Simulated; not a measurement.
# Which axis? Three views of FeBiO₃

FeBiO₃ (space group R3c, No. 161), with a = 5.515 Å and c = 13.445 Å. This is the relaxed structure, by PBEsol with D3(BJ) dispersion.

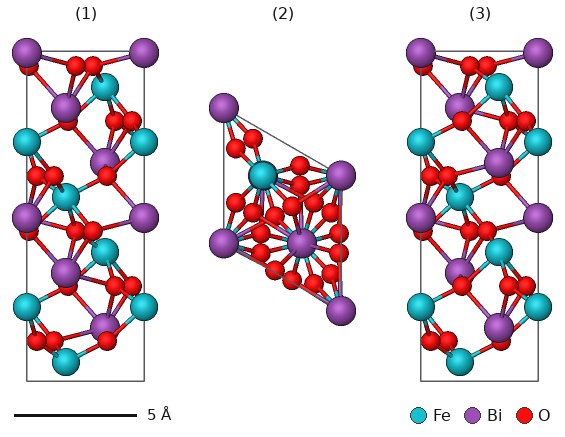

## Exercises

1. Which panel looks down c?

## Answers

1. Panel (2). Down c the outline of a hexagonal cell is a rhombus with angles of 60° and 120°, 5.52 Å on a side. The other two show rectangles of 4.78 by 13.44 Å, since a and b make an angle of 120° and so one of them is seen foreshortened.

Atoms that lie behind one another merge in such a view: the 42 balls drawn show at 34 places down a, 34 places down b and 24 places down c.

Run time: 2.6 min on 8 threads of Intel Xeon Platinum 8124M at 3.00GHz (Skylake/Cascade Lake), shared host (cell relaxation, PBEsol+D3(BJ), spin-polarised, FeBiO3, 10 atoms, k-mesh 6×6×6, cutoff 420 eV).
